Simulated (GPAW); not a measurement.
Two runs on GaP (F-43m).

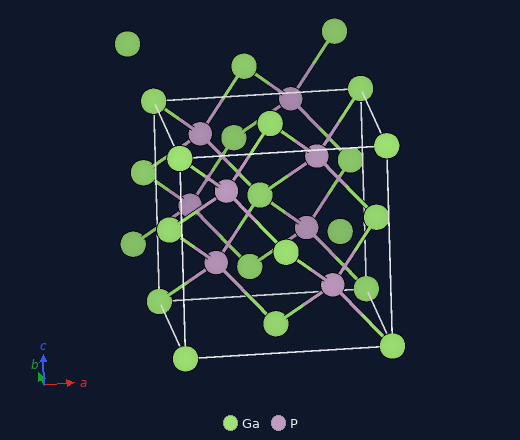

The structure (gallium green, phosphorus pink). Bonds to atoms that aren't drawn are left out. 1×2×1 conventional cells are drawn. Some periodic images of atoms are drawn too.

```xyz
2
Lattice="0.0000 2.7252 2.7252 2.7252 0.0000 2.7252 2.7252 2.7252 0.0000" Properties=species:S:1:pos:R:3 pbc="T T T"
Ga    0.0000    0.0000    0.0000
P     1.3626    1.3626    1.3626
```

The cell and positions come from the Crystallography Open Database and are kept as given unless a step says otherwise.

The first (GPAW, G0W0 on LDA, PAW, 4×4×4 mesh, 128 bands, screening to 125 eV, Godby-Needs plasmon pole) moved the gap on the mesh from 1.51 eV to 2.19 eV.

Question: What gap does the second give (GPAW, G0W0 on LDA, PAW, 4×4×4 mesh, 128 bands, screening to 125 eV, multipole)?

2.21 eV, that is +0.02 eV from the first. These two treatments agree here; that need not hold for other pole counts or grids.

These stock PAW sets were not made for GW; the filled d or f shell of Ga lies in the frozen core, which bears on start and correction.

In the G0W0 run levels were corrected at 2 k points alone, so a gap called «on the mesh» is the least over those, and an edge elsewhere would be missed.

Measured cost of this study's runs, whether or not they are used above (GPAW, LDA, GaP, 2 atoms, k-mesh 4×4×4, cutoff 450 eV), all on 4 MPI ranks of Arm Neoverse V1, shared host:

| run | bands | screening cutoff | frequencies | wall time |
| --- | --- | --- | --- | --- |
| states at fixed density | 138 | – | – | 4.8 s |
| G0W0 | 128 | 125 eV | plasmon pole | 19 s |
| G0W0 | 128 | 125 eV | – | 32 s |

Each time is that of one step. Some steps read the files of earlier runs, which need not all be listed here.

[Paths, hosts, dates, memory and timing lines, banners, echoed tables and standing remarks are left out of the program output.]

[Logs are printed without paths, hosts, clocks, repeated set-up lines and the standing remarks that a program may print on its own settings, such as how far it seeks lower states.]

[Runs of the session that timed out or met a known fault of the program may be left out.]

[Hosts, paths, dates, database ids (printed as entryN), source tags and the programs' standing remarks are cut or masked in the printed files.]
